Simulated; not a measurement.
# Heat capacity of SrTl from its phonons

SrTl in the cubic space group Pm3̄m; a = 4.016 Å. The phonons behind the curve were computed with PBEsol from force constants that density-functional perturbation theory gave on 4 × 4 × 4 wavevectors (a plane-wave cutoff of 420 eV and 12 × 12 × 12 k-points), at the computed lattice constants.

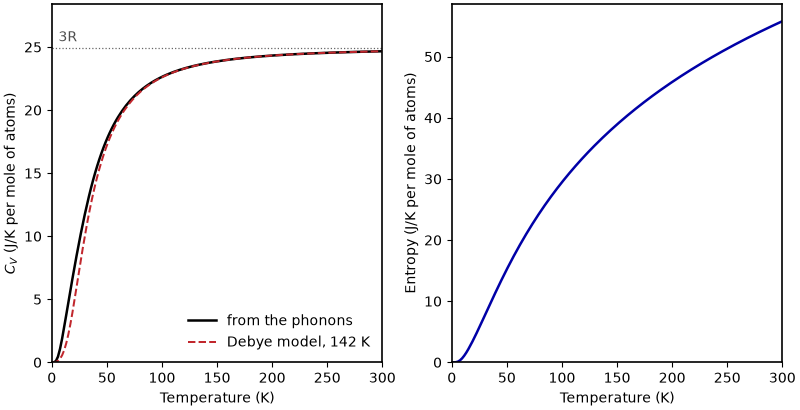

At 300 K the heat capacity is 24.7 J/K per mole of atoms, 99 % of the classical 3R = 24.9. Half of 3R is reached at 32 K and 90 % at 96 K. The highest phonon frequency is 120 cm⁻¹, which corresponds to 172 K: far below that temperature the stiffest modes are hardly excited. The dashed line is a Debye model with 142 K, taken from the second moment of the spectrum. It departs most near 19 K, where it is 2.7 J/K lower than the sum over the computed modes. The vibrational entropy at 300 K is 55.7 J/K per mole of atoms. The calculation is harmonic and at constant volume, so a measured heat capacity at constant pressure lies somewhat higher at high temperature.

Run time: 6.9 min on 4 threads of Arm Neoverse V1, shared host (DFPT phonons, PBEsol, SrTl, 2 atoms, k-mesh 12×12×12, cutoff 420 eV, q-mesh 4×4×4).
